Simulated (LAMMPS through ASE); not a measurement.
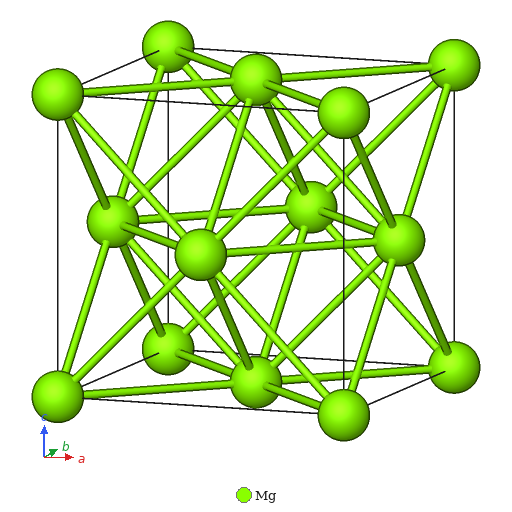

System: Mg, space group Fm-3m (No. 225). The picture shows the conventional cell.

Structure:
```xyz
1
Lattice="0.0000 2.2443 2.2443 2.2443 0.0000 2.2443 2.2443 2.2443 0.0000" Properties=species:S:1:pos:R:3 pbc="T T T"
Mg    0.0000    0.0000    0.0000
```

Method: interatomic potential or force field; energies at scaled volumes of the given cell, shape and fractions fixed unless a setting frees them, counted from the fit's minimum, third-order Birch-Murnaghan fit (LAMMPS through ASE ASE 3.29.0, LAMMPS 22 Jul 2025 update 4).

method MEAM; potentials AlSiMgCuFe.meam.

Describe the result: the energy against volume. The volume takes the values 22.14, 22.37, 22.60, 22.83, 23.06, 23.29, 23.52, 23.75, 23.98 Å³/atom.

A third-order Birch–Murnaghan fit gives V0 = 23.06 Å³/atom, B0 = 35.4 GPa and B′ = 4.7. The energy is 4.40 meV/atom at volume 22.14 Å³/atom and 3.78 meV/atom at 23.98 Å³/atom; the lowest computed point is at volume 23.06 Å³/atom (0.00 meV/atom).

| volume (Å³/atom) | energy (meV/atom) |
| --- | --- |
| 22.14 | 4.40 |
| 22.37 | 2.43 |
| 22.60 | 1.06 |
| 22.83 | 0.26 |
| 23.06 | 0.00 |
| 23.29 | 0.25 |
| 23.52 | 0.98 |
| 23.75 | 2.16 |
| 23.98 | 3.78 |

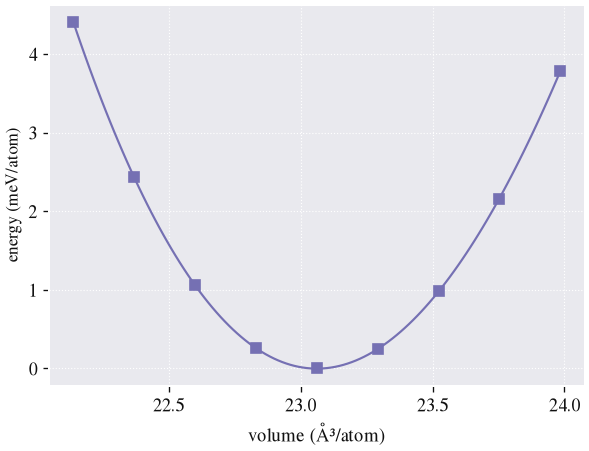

Time and hardware: the LAMMPS through ASE run behind this needed 1.9 s on one thread of Arm Neoverse V1. The host was shared, so the time is rough.
